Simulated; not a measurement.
# How LiH expands on heating

LiH (space group Fm3̄m, No. 225); a = 3.878 Å. Computed with PBE+D3(BJ) phonons from the program in the quasi-harmonic approximation.

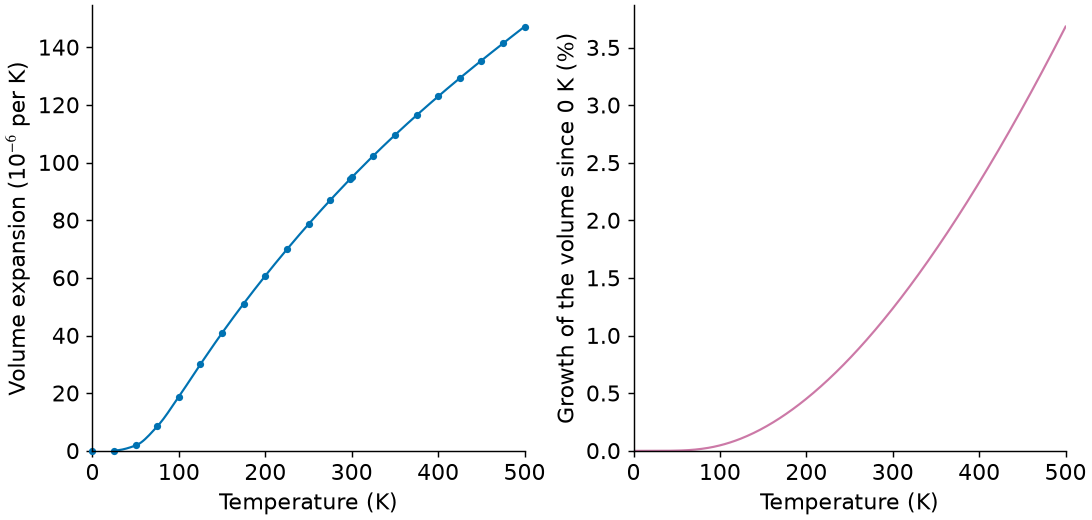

At 300 K the volume grows by 94.9 × 10⁻⁶ per kelvin, which is 31.6 × 10⁻⁶ for a length. From 0 to 500 K the volume grows by 3.68 % in all. The quasi-harmonic approximation behind this lets the phonons depend on the volume and on nothing else, which fails near melting.

Cost of the run (DFPT phonons and thermal expansion, PBE+D3(BJ), LiH, 2 atoms, k-mesh 12×12×12, cutoff 487.2 eV, q-mesh 4×4×4): 3.5 min of wall time on 4 threads of Arm Neoverse V1, shared host.
